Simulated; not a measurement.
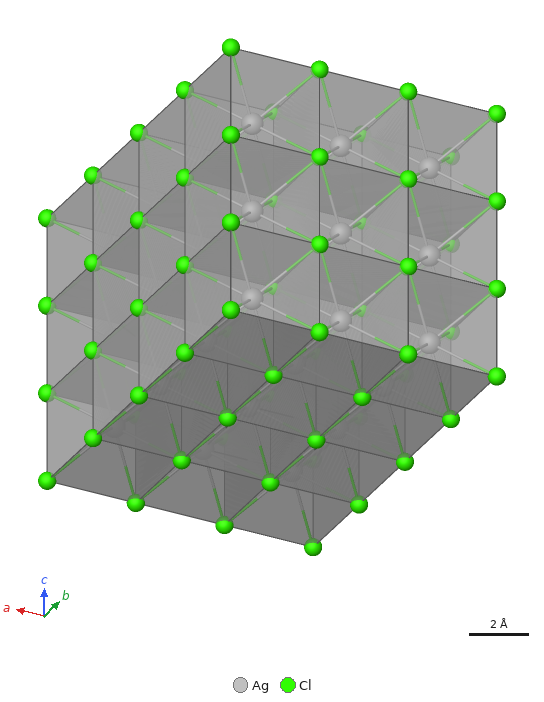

The input geometry (polyhedral view of the cell of the calculation, repeated 2 × 3 × 2, seen at an oblique angle; polyhedra are completed across the faces of the cell).

**Single-point calculation of AgCl**

System: AgCl (Pm-3m, 2 atoms in the cell).
Method: DFT PBE, scalar-relativistic, plane waves, PAW, no spin polarisation.

The structure derives from a Materials Project entry. It belongs to a series of runs on one base structure; here: input drawn at random.

## Input file
```yaml
crystal:
  lattice:
    - [3.433973, 0.0, 0.0]
    - [0.0, 3.433973, 0.0]
    - [0.0, 0.0, 3.433973]
  atoms:
    - { symbol: Ag, position: [0.0, 0.0, 0.0] }
    - { symbol: Cl, position: [0.5, 0.5, 0.5] }
basis:
  ecutwfc: 420
kpoints:
  mp_grid: { kspacing: 0.41 }
hamiltonian:
  xc: pbe
scf:
  occupations: { method: gaussian, width: 0.1 }
  max_iter: 30
  convergence: { dr2_threshold: "1e-7 eV" }
output:
  forces: true
  stress: true
  eigenvalues: true
```

Launch command:
```bash
dft run input.yaml --threads 1 --pin off --max-ram 1331MiB --backend cpu --events-out ev --progress --plain --runs-dir out
```

## What the program printed
```
Warning: output.stress: scf.convergence.dr2_threshold = 1e-7 eV (the SCF's general default) is looser than the 2e-10 eV advised for a printed stress (1e-10 eV for each atom of the cell: 2). What an SCF threshold leaves in a stress goes as its square root, and in the free energy as the threshold itself, and one threshold admits the most on a small cell: of the crystals measured, under no hybrid functional and no lock of the moments, on runs that ended without the residual-converged pass, on stresses that held no estimate of that error, the worst erred by over 100 MPa in a component at 1e-7 eV an atom and by under 5 at 1e-10. Set scf.convergence.dr2_threshold to 2e-10 eV or tighter. The threshold is an SCF's pass mark: one that does not reach it within its budget of iterations ends unconverged, or closes short of it on a stop that the run arms, and scf.convergence.dr2_threshold's page says what that costs each kind of run
Engine: dft, x86_64-unknown-linux-gnu
Pseudopotentials: kind: paw
Pseudopotential: Ag, paw, valence charge 19, recommended cutoff 420 eV (normal), Ag.paw
Pseudopotential: Cl, paw, valence charge 7, recommended cutoff 420 eV (normal), Cl.paw
Functional definition: PBE
  parameter kappa = 0.804
  parameter beta = 0.06672455060314922
  exchange = pbe_x(kappa = kappa, mu = beta*pi^2/3)
  correlation = pbe_c(beta = beta)
Crystal: 2 atoms, lattice volume = 40.494 Å³
Basis set: ecut = 420 eV, 751 PW (Γ), exchange–correlation on 48×48×48 points (8 copies of the dense FFT grid, shifted against one another)
Bands: 17, of which v1, the nominal top of the filled ones, is band 13 counted from 1 (12 counted from 0)
Symmetry: 48 space group operations
Space group: Pm-3m (ITA 221), of the structure as read, at distance tolerance 3.4e-5 Å
k-points: 10 of 125
Non-local potential: Ag, projectors of the file, l = 0: 3, l = 1: 2, l = 2: 2, l = 3: 1
Non-local potential: Cl, projectors of the file, l = 0: 2, l = 1: 2, l = 2: 2
PAW form: soft (Blöchl's): semilocal exchange-correlation on the pseudo side does not see the compensation charge
PAW one-centre angular grid: Ag, 590 points (default); XC on 64 Gauss nodes
PAW one-centre angular grid: Cl, 110 points (default); XC on 64 Gauss nodes
Initial density: superposition of atomic densities (neutral atoms: chi_scale 0, normalization atom), corrected by the library's trained network
Initial wavefunctions: pseudopotential atomic-orbital guess
Functional: x = pbe(κ = 0.804, μ = 0.2195149727645171), c = pbe(β = 0.06672455060314922)
SCF iter   1: F=—  HF=-8670.613800 eV  |F-HF|=—  |Δ(HF+E_count)|=         —  Δρ=1.64e-3  dr2=5.55e-4  ethr=1.77e-3  ⟨swp⟩=5.4  Hψ=796  notcnv=0
preconditioner: auto → none  [insulator: Δε(μ)=0.678 eV  Ē_g=11.090 eV  σ=0.100 eV  W_gap=1.00  n_scr=6 (ndim 8)  ℏωp=24.8 eV  f_vac=0.000  D(μ)=0.00/eV (n_scr^D=0)  ε∞_Penn≈6.0]
SCF iter   2: F=—  HF=-8670.614151 eV  |F-HF|=—  |Δ(HF+E_count)|=   3.50e-4  Δρ=9.14e-4  dr2=1.45e-4  ethr=2.13e-6  ⟨swp⟩=2.1  Hψ=379  notcnv=0
SCF iter   3: F=—  HF=-8670.614117 eV  |F-HF|=—  |Δ(HF+E_count)|=   3.37e-5  Δρ=4.31e-4  dr2=1.70e-5  ethr=5.56e-7  ⟨swp⟩=2.2  Hψ=270  notcnv=0
SCF iter   4: F=—  HF=-8670.614135 eV  |F-HF|=—  |Δ(HF+E_count)|=   1.77e-5  Δρ=1.08e-4  dr2=2.06e-6  ethr=6.52e-8  ⟨swp⟩=2.4  Hψ=234  notcnv=0
iter 5 did not close the SCF: its close was put off for the readings that it lacked (scf_convergence_deferred on its scf_iter line)
SCF iter   5: F=-8670.614134 eV  HF=-8670.614134 eV  |F-HF|=2.20e-9  |Δ(HF+E_count)|=   1.80e-7  Δρ=1.87e-5  dr2=7.16e-8  ethr=7.93e-9  ⟨swp⟩=2.5  Hψ=240  notcnv=0
SCF iter   6: F=-8670.614134 eV  HF=-8670.614134 eV  |F-HF|=9.13e-10  |Δ(HF+E_count)|=   2.78e-8  Δρ=2.96e-6  dr2=3.18e-9  ethr=2.75e-10  ⟨swp⟩=2.0  Hψ=593  notcnv=0
SCF 1 converged in 6 iterations: F = -8670.614134 eV  dr2 = 3.18e-9
  greatest PAW one-centre occupation: 1.000 electrons in one spin orbital (limit 2), on the Ag atom at site 0 (counted from 0), in its partial waves of l = 0
SCF converged after 6 iterations
Free energy (F): -8670.614134 eV
Harris-Foulkes:  -8670.614134 eV  (|F-HF|=9.13e-10)
Internal energy: -8670.614134 eV  (E = F + TS)
E sigma→0 (E₀):  -8670.614134 eV
Entropy (-TS):   -0.000000 eV (-0.000 meV/atom)
Fermi energy:    8.660492 eV
--- Per-component energies (eV) ---
  E_band       = -341.892010
  E_kinetic    = 688.446105
  E_local      = -3086.586130  (includes V_loc(G=0)·N_el)
  E_nonlocal   = 112.784918
  E_hartree    = 1355.406802
  E_xc         = -289.688614
  E_vxc        = -353.765631  (∫ρ·V_xc dr)
  E_paw        = -4564.721409  (= ΣΔE_a)
  E_vpaw       = -413.588103  (= ΣTr[D̂ρ^β])
  E_aug_tail   = 0.000407  (compensation charges beyond the density's cutoff)
  E_ewald      = -2886.256214
  E_smearing   = -0.000000  (= −TS)
  E_closure    = 0.000000  (closes the sum)
  Σ components = -8670.614134   (vs F -8670.614134, Δ=0.00e0)
--- Forces (eV/Å), atoms counted from 1 ---
  atom   1  Ag    -0.00000000     0.00000000    -0.00000000
  atom   2  Cl     0.00000000    -0.00000000     0.00000000
  max |Σ_I F_I| component: 8.55e-31 eV/Å
--- Stress (GPa, compression-positive) ---
       -0.085423      -0.000000      -0.000000
       -0.000000      -0.085423       0.000000
        0.000000       0.000000      -0.085423
  P = ⅓ Tr σ = -0.0854 GPa (-0.854 kbar)
--- Band table (eV; the first three rows and the last of 10) ---
  k-point 0: bands = ["-81.1657", "-44.6931", "-44.6931", "-44.6931", "-6.1586", "5.6874", "5.6874", "6.6241", "6.6241", "6.6241", "6.9098", "6.9098", "6.9098", "8.9791", "17.7366", "17.7366", "22.0751"]
  k-point 1: bands = ["-81.1656", "-44.6964", "-44.6928", "-44.6928", "-6.0085", "4.9615", "5.7364", "6.0214", "6.0214", "6.4482", "6.6413", "7.6462", "7.6462", "10.4181", "17.4668", "17.7294", "20.2591"]
  k-point 2: bands = ["-81.1654", "-44.7018", "-44.6925", "-44.6925", "-5.7419", "3.6097", "5.6110", "5.6110", "5.8177", "6.6694", "6.8917", "8.3064", "8.3064", "12.3999", "14.9989", "17.7148", "18.5726"]
  k-point 9: bands = ["-81.1648", "-44.7004", "-44.7004", "-44.7004", "-5.1409", "4.2779", "4.2779", "4.5095", "6.7823", "6.7823", "7.4345", "8.0539", "8.0539", "12.5378", "13.9223", "13.9223", "17.3526"]
```

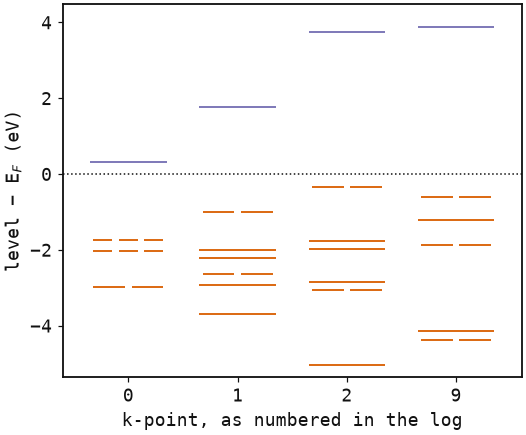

Kohn–Sham levels near the Fermi level (dotted) at the few k-points that the log prints; levels within 0.02 eV of each other stand side by side. Among these points the highest filled and lowest empty levels are 0.67 eV apart, which is the gap on the mesh.

## Key numbers

```csv
quantity,value
outcome,converged
space group (tolerance 0.01 Å),Pm-3m (221)
electrons treated,26
free energy,−8670.6141 eV
Fermi energy,8.660 eV
gap on the k-point mesh,0.67 eV
pressure,−0.09 GPa
largest force (length of the vector),under 0.001 eV/Å
hardware,"1 thread of an x86-64 CPU, shared host"
wall time,1.6 s
peak memory,0.28 GiB
```

The program warns: the SCF threshold is looser than advised for the printed stress.
